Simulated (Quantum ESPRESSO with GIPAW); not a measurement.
# Chemical-shift anisotropy of ¹³C in SrC₂

SrC₂ in the monoclinic space group C2/c. The magnetic shielding tensors come from a GIPAW calculation (PBEsol, Quantum ESPRESSO), after the atoms had been relaxed in the given cell. The plot shows what the C site would give in a powder that doesn't spin, from the shielding tensor alone; couplings to other nuclei are left out, and 6.8 ppm of broadening is added. No reference line is used, so all values count from the isotropic shift.

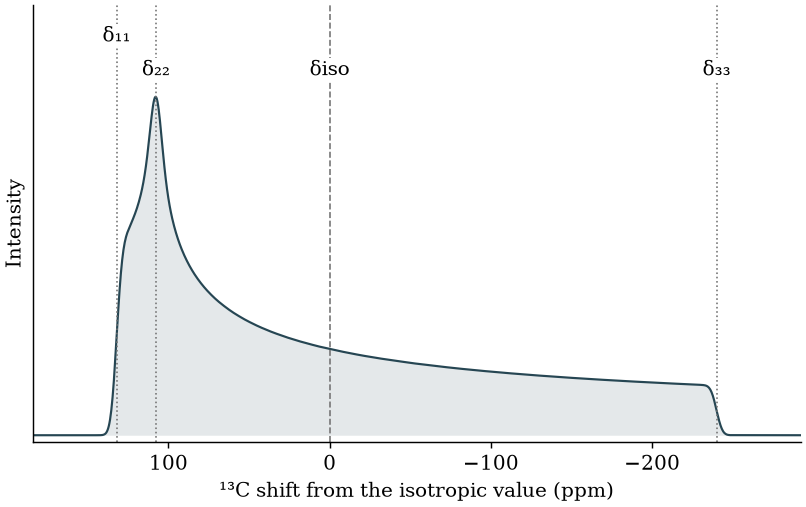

**At which shifts do the tensor's principal values lie?** 132.2, 107.8 and −240.0 ppm: the two ends and the peak between them.

**Where would the line stand under fast magic-angle spinning?** At zero, their mean.

**How large is the span?** 372.2 ppm.

Each C atom has one C at 1.26 Å. The most shielded direction (δ₃₃) points along the short bond to C.

Wall times in the study that this comes from, which may hold more runs than are used here (PBEsol, SrC2, 6 atoms, k-mesh 8×8×4, cutoff 55 Ry), all on 4 MPI ranks of Arm Neoverse V1, shared host:

| program | run | wall time |
| --- | --- | --- |
| Quantum ESPRESSO's pw.x | SCF | 82 s |
| Quantum ESPRESSO's gipaw.x | NMR shieldings | 18 min |

Each time is that of one step. Some steps read the files of earlier runs, which need not all be listed here.

[This study's Quantum ESPRESSO runs used a patched development version (8.0dev).]
